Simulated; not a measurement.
# The PbSe/KCl superlattice along [001]: levels across the interface, part 4 of 4

Aim: core levels and layer-resolved states across the PbSe/KCl superlattice along [001]. Spin–orbit coupling is left out of the bands throughout.

DFT, LDA, plane-wave PAW, default files, scalar-relativistic.

So far, gap on the k-mesh (eV): step 3 (layer-resolved bands, DOS and potential) 1.02.

## (5) An end member: KCl

System of this step: KCl. The structure is tetragonal, space group I4/mmm (No. 139). The conventional cell has a = 4.389 Å, b = 4.389 Å, c = 6.344 Å, α = 90.00°, β = 90.00°, γ = 90.00°. Nearest to K lie 6 Cl at 3.10 to 3.17 Å. Nearest to Cl lie 6 K at 3.10 to 3.17 Å. Farther neighbours and most contacts between anions are not listed.

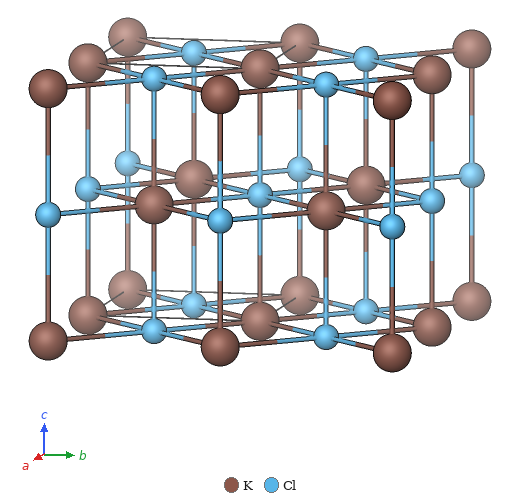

The cell of this step (potassium brown, chlorine blue). 2×2×1 cells are drawn. Some periodic images of atoms are drawn too.

The pure end member fixes one end of the scale.

File input.yaml:

```yaml
crystal:
  lattice:
    - [4.3890966436, 0.0, 0.0]
    - [0.0, 4.3890966436, 0.0]
    - [0.0, 0.0, 6.344432]
  atoms:
    - { symbol: K, position: [0.0, 0.0, 0.0] }
    - { symbol: Cl, position: [0.5, 0.5, 0.0] }
    - { symbol: K, position: [0.5, 0.5, 0.5] }
    - { symbol: Cl, position: [0.0, 0.0, 0.5] }
kpoints:
  mp_grid: { grid: [8, 8, 6] }
scf:
  occupations: { method: fermi_dirac, width: 0.02 }
  n_extra_bands: 8
hamiltonian:
  xc: lda
  pseudopotentials: { kind: paw }
output:
  forces: true
  stress: true
  write_potential: true
  volumetric_format: []
  dos:
    projected: true
    de: 0.05
    e_range: [-30, 12]
    nscf_kmesh: { grid: [10, 10, 8] }
```

On the command line:

```
$ dft run input.yaml --threads 4 --pin off --max-ram 10240MiB --backend cpu --events-out ev --progress --plain --runs-dir out
```

Numbers of over 12 decimals in the logs are rounded to 6 here.

What it wrote:

```text
[...]
Crystal: 4 atoms, lattice volume = 122.220 Å³
Basis set: ecut = 420 eV, 2405 PW (Γ)
Bands: 24, of which v1, the nominal top of the filled ones, is band 16 counted from 1 (15 counted from 0)
Symmetry: 32 space group operations
[...]
k-points: 60 of 384
[...]
SCF iter   1: F=—  HF=-5088.540726 eV  |F-HF|=—  |Δ(HF+E_count)|=         —  Δρ=6.26e-3  dr2=4.73e-2  ethr=1.77e-3  ⟨swp⟩=7.1  Hψ=7668  notcnv=0
[...]
SCF iter   6: F=-5088.522651 eV  HF=-5088.522651 eV  |F-HF|=1.77e-8  |Δ(HF+E_count)|=   3.34e-7  Δρ=5.06e-6  dr2=3.69e-8  ethr=3.13e-10  ⟨swp⟩=10.8  Hψ=10116  notcnv=0
SCF 1 converged in 6 iterations: F = -5088.522651 eV  dr2 = 3.69e-8
[...]
SCF converged after 6 iterations
Free energy (F): -5088.522651 eV
[...]
Internal energy: -5088.522651 eV  (E = F + TS)
E sigma→0 (E₀):  -5088.522651 eV
Fermi energy:    3.141711 eV
[...]
--- Stress (GPa, compression-positive) ---
       -1.430771       0.000000      -0.000000
        0.000000      -1.430771       0.000000
       -0.000000       0.000000      -2.096402
  P = ⅓ Tr σ = -1.6526 GPa (-16.526 kbar)
--- Band table (eV; the first three rows and the last of 60) ---
  k-point 0: bands = [... 12 lower, 0.4987, 0.7077, 0.7235, 0.7235, 5.5234, 6.8880, 8.7068, 8.7511, ... 4 higher]
  k-point 1: bands = [... 12 lower, 0.5096, 0.5643, 0.7036, 0.7036, 5.7611, 6.9704, 8.4411, 8.5078, ... 4 higher]
  k-point 2: bands = [... 12 lower, 0.5421, 0.5421, 0.6533, 0.6533, 6.3381, 7.2122, 7.7828, 8.0637, ... 4 higher]
  k-point 59: bands = [... 12 lower, 0.2108, 0.2108, 0.2108, 0.2108, 8.3813, 8.3813, 8.3813, 8.3813, ... 4 higher]
```

Run time: 5.4 s. Hardware: 4 threads of Arm Neoverse V1, shared host; peak memory 0.45 GiB; 20 s of CPU time.

Numbers from this step:

* free energy: -5088.5227 eV
* Fermi energy: 3.142 eV
* pressure: -1.653 GPa
* gap on the k-mesh: 4.800 eV
* share of occupied states in no projected shell: 0.0039 of the occupied states in the window

From the valence-band maximum. Table of planar mean, electrostatic potential by z:

```
z (Å)  planar mean, electrostatic potential (eV)
  0.0                                      -5.46
  0.5                                      -1.00
  1.0                                       4.94
  1.5                                       6.10
  2.0                                       5.60
  2.5                                       1.63
  3.0                                      -4.81
  3.5                                      -3.39
  4.0                                       3.58
  4.5                                       5.94
  5.0                                       5.95
  5.5                                       3.82
  6.0                                      -3.16
```

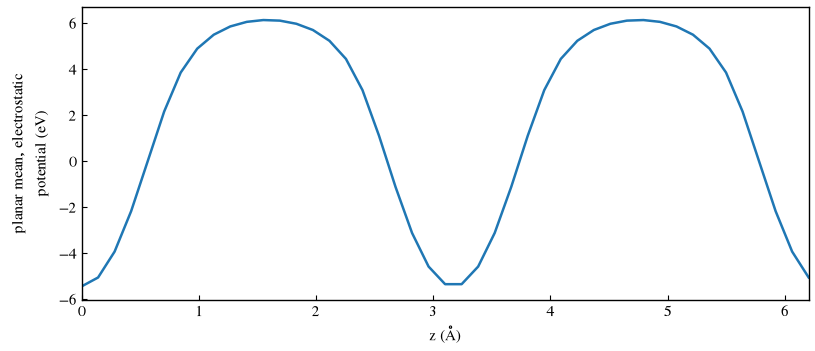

Planar mean, electrostatic potential against z.

Recipe: projected DOS times atomic cross section and asymmetry factor (unpolarised light, 60° from the beam), occupied states only, Fermi edge at 20 K, a Lorentzian width of 0.1 eV growing by 0.03 eV per eV of binding energy, and a resolution of 0.35 eV. Curves are cut 10 eV under the photon energy, above any shell that the free atom's threshold puts out of reach, or at the lower edge of the window: 9.5 eV at 21.2 eV, 27.6 eV at 100 eV, 27.6 eV at 600 eV, 27.6 eV at 1486.7 eV and 27.6 eV at 9251.7 eV. Matrix elements of the solid and inelastic losses aren't modelled, nor non-dipole terms, which matter above 3 keV.

Share of each shell in the spectrum's area (%), by photon energy:

```
shell  21.2 eV  100 eV  600 eV  1486.7 eV  9251.7 eV
 K 3s      0.0    10.9    16.6       25.7       48.5
 K 3p      0.0    45.1    46.7       37.9       13.8
Cl 3s      0.0    10.2    13.0       19.2       32.0
Cl 3p     99.9    33.6    23.5       17.0        5.3
```

Cross sections used, in Mb an electron:

```
shell  21.2 eV  100 eV  600 eV  1486.7 eV  9251.7 eV
 K 3s        -    0.17   0.012     0.0019     2.4e-5
 K 3p        -    0.20  0.0091     8.2e-4     2.1e-6
Cl 3s        -    0.13  0.0077     0.0012     1.4e-5
Cl 3p      2.7    0.15  0.0047     3.8e-4     8.2e-7
```

## (6) Results

In words: No offset is given: the bulk runs kept a spacing along [001] that differs by 4.4 % from that of the relaxed layers, so they aren't the layers' strain state. A full set of core levels wasn't obtained in this session. At 21.2 eV the valence spectrum has its highest listed peak within 10.2 eV at 2.9 eV (Cl 3p). At 1486.7 eV the valence spectrum has its highest listed peaks within 13 eV at 2.8 eV (Cl 3p) and 12.8 eV (K 3p), and the deeper Pb 5d line at 16.3 eV is higher still (without the spin–orbit splitting that a measurement shows). The shell named is the one with most of the intensity, cross sections included, not always the one with most states there. Semilocal functionals put filled localised shells such as Pb 5d too near the top of the filled states. Spin–orbit coupling is left out, which matters for the heavy atoms here.

[Logs are printed without paths, hosts, clocks, repeated set-up lines and the standing remarks that a program may print on its own settings, such as how far it seeks lower states.]

[Hosts, paths, dates, database ids (printed as entryN), source tags and the programs' standing remarks are cut or masked in the printed files.]

[Maps of the electrostatic potential energy from the program leave out the sawtooth potential of an applied field or a dipole correction, so their vacuum need not be flat; work functions include it.]
